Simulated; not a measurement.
# Atomic motion in the optical modes of Mg

Mg in the trigonal space group R3̄m, a = 3.179 Å and c = 23.182 Å. The arrows show how the atoms move in three of the vibrations at the zone centre; half a period later all arrows turn round. Modes computed with PBEsol by linear response (a plane-wave cutoff of 420 eV and 18 × 18 × 18 k-points), at the computed lattice constants.

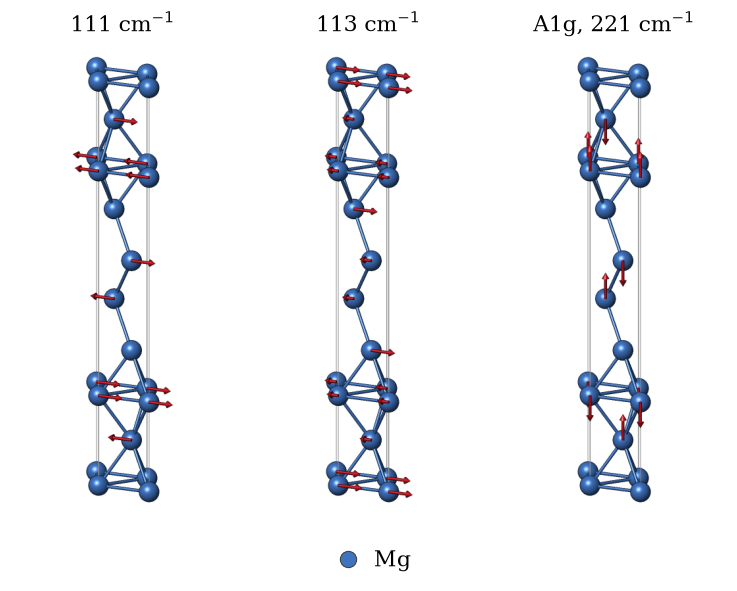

The mode at 111 cm⁻¹ is twofold, so the motion can also point elsewhere. The mode at 113 cm⁻¹ is twofold, so the motion can also point elsewhere. The A1g mode at 221 cm⁻¹.

Mg normally takes another structure (P6₃/mmc).

The underlying crystal structure is not the ambient form of Mg, or its cell was measured under non-ambient conditions.

Run time: 6.9 min on 4 threads of Intel Xeon at 2.60GHz (Ice Lake), shared host (DFPT phonons, PBEsol, Mg, 3 atoms, k-mesh 18×18×18, cutoff 420 eV).
